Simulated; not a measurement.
# LaSiPt: what the fields show

```yaml
crystal:
  lattice:
    - [-4.27524, -8.55049, 0.00000]
    - [-8.55049, 4.27524, 0.00000]
    - [6.41286, 2.13762, -7.29944]
  atoms:
    - { symbol: La, position: [0.92049, 0.92049, 0.84097] }
    - { symbol: La, position: [0.72049, 0.52049, 0.84097] }
    - { symbol: La, position: [0.52049, 0.12049, 0.84097] }
    - { symbol: La, position: [0.32049, 0.72049, 0.84097] }
    - { symbol: La, position: [0.12049, 0.32049, 0.84097] }
    - { symbol: La, position: [0.27049, 0.37049, 0.34097] }
    - { symbol: La, position: [0.07049, 0.97049, 0.34097] }
    - { symbol: La, position: [0.87049, 0.57049, 0.34097] }
    - { symbol: La, position: [0.67049, 0.17049, 0.34097] }
    - { symbol: La, position: [0.47049, 0.77049, 0.34097] }
    - { symbol: Pt, position: [0.33227, 0.33227, 0.66454] }
    - { symbol: Pt, position: [0.13227, 0.93227, 0.66454] }
    - { symbol: Pt, position: [0.93227, 0.53227, 0.66454] }
    - { symbol: Pt, position: [0.73227, 0.13227, 0.66454] }
    - { symbol: Pt, position: [0.53227, 0.73227, 0.66454] }
    - { symbol: Pt, position: [0.28227, 0.98227, 0.16454] }
    - { symbol: Pt, position: [0.08227, 0.58227, 0.16454] }
    - { symbol: Pt, position: [0.88227, 0.18227, 0.16454] }
    - { symbol: Pt, position: [0.68227, 0.78227, 0.16454] }
    - { symbol: Pt, position: [0.48227, 0.38227, 0.16454] }
    - { symbol: Si, position: [0.50025, 0.50025, 0.00049] }
    - { symbol: Si, position: [0.30025, 0.10025, 0.00049] }
    - { symbol: Si, position: [0.10025, 0.70025, 0.00049] }
    - { symbol: Si, position: [0.90025, 0.30025, 0.00049] }
    - { symbol: Si, position: [0.70025, 0.90025, 0.00049] }
    - { symbol: Si, position: [0.45025, 0.15025, 0.50049] }
    - { symbol: Si, position: [0.25025, 0.75025, 0.50049] }
    - { symbol: Si, position: [0.05025, 0.35025, 0.50049] }
    - { symbol: Si, position: [0.85025, 0.95025, 0.50049] }
    - { symbol: Si, position: [0.65025, 0.55025, 0.50049] }
```

Space group I4₁md; a structure from a database of computed crystals, not necessarily the ambient phase.

Method: DFT r2SCAN, scalar-relativistic, plane waves, PAW.

In a PAW calculation such maps are meaningful between the atoms, not at the nuclei.

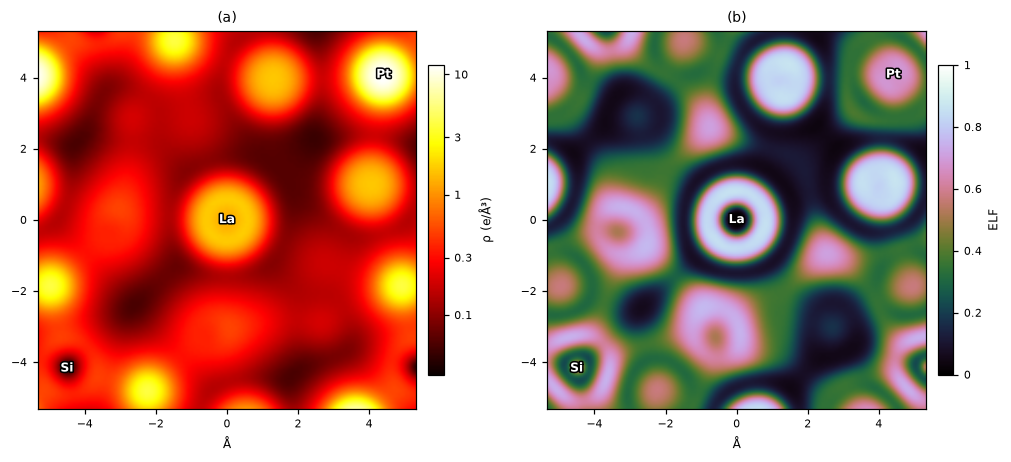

Figure 1. (a) valence pseudo-density; (b) electron localisation function on the (11̄0) plane of the calculation cell.

What does the map show?

The section cuts through La, Pt and Si sites. Atoms just off the plane (La, 0.7 Å away, Pt, 0.7 Å away and Si, 0.7 Å away) can leave unmarked features too. Between the atoms the lowest density in this plane is 0.05 e/Å³. The features right at La and Pt lie inside the PAW spheres, where the map follows smoothed inner orbitals and isn't to be read closely.

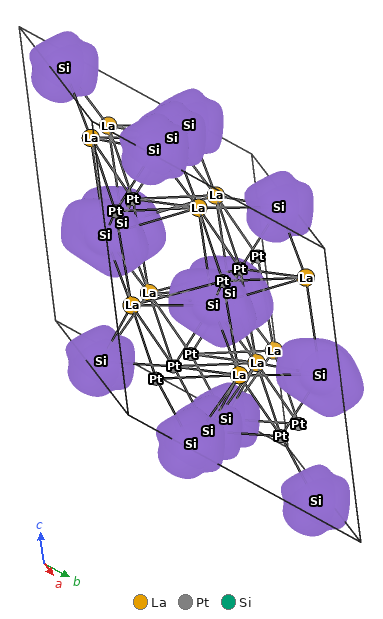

Figure 2. Isosurface of the electron localisation function at 0.6 (purple), seen slightly off an axis. Only the valence region is drawn (cores and ρ < 0.01 e/Å³ removed). Sticks mark near contacts.

Identify the bonds, lone pairs and shells in this picture.

The ELF exceeds this value in ten regions wrapped around Si (the valence shell of each), counted in one cell of 30 atoms. Any copies at cell faces, edges or corners count once. Along the contacts the grid gives the following. Si–Pt (2.45 Å): the ELF peaks at about 0.75 in the valence shell of Si, 0.9 Å from its nucleus, and is about 0.45 at the midpoint. La–Pt (3.19 Å): the ELF is about 0.20 at the midpoint: no localised pair shows between them.

Metal or insulator at this level of theory?

It is gapless in this calculation (a metal or semimetal).

The r2SCAN single point behind this (30 atoms in its input) needed 15 s of wall time on 8 threads of Intel Xeon 6975P-C (Granite Rapids), with a peak memory of 5.2 GiB. Launch command: `dft run input.yaml --threads 8 --pin off --max-ram 14336MiB --backend cpu --events-out ev --progress --plain --runs-dir out`. The host was shared, so the time is rough. The program was a development build.
